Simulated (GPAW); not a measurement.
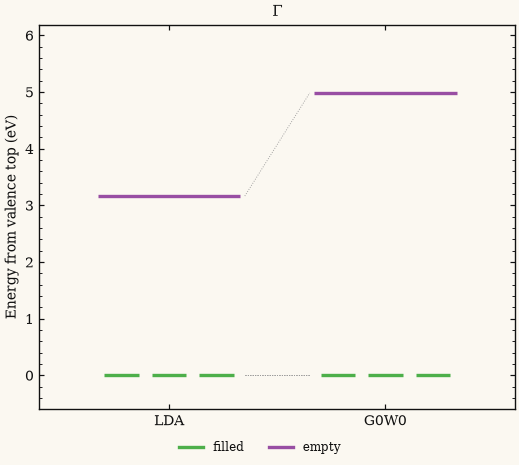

Levels at Γ in LDA and in G0W0, each set counted from its own valence top. Degenerate partners of corrected states are drawn at the same energy.

System: zincblende MgS, space group F-43m (No. 216), 2 atoms in the primitive cell; cubic a = 5.666 Å. Starting point: LDA, the program's PAW data sets (release 1.2.1) made for this functional, no spin polarisation, no spin-orbit coupling, 4×4×4 k mesh, 550 eV cutoff, Fermi-Dirac smearing of 0.001 eV (GPAW). Many-body step: G0W0 with response cutoff 200 eV, frequency model plasmon pole and response bands 292, extrapolated in the response cutoff.

Q: By how much does the gap open?

A: Over the k points that were corrected, the smallest gap goes from 3.17 eV in LDA (direct at Γ) to 4.98 eV in G0W0 (direct at Γ), a change of +1.81 eV (+57 %).

Q: What are the quasiparticle weights at the band edges?

A: The quasiparticle weight (renormalisation factor) lies between 0.78 and 0.82 for the top filled and first empty levels.

```
k point  LDA direct gap (eV)  G0W0 direct gap (eV)
      Γ                 3.17                  4.98
```

The k mesh is coarse (spacing up to 0.48 Å⁻¹), so the values aren't converged. The quasiparticle gap is taken among the few k points that were corrected. The long-wavelength limit can be off by a per cent or two. The usual form of MgS is rocksalt. The mesh is finite, so these values aren't fully converged.

Cost: the GPAW run behind this (2 atoms in its input) took 3.7 min of wall time on one thread of Intel Xeon 6975P-C (Granite Rapids). The host was shared, so the time is rough.
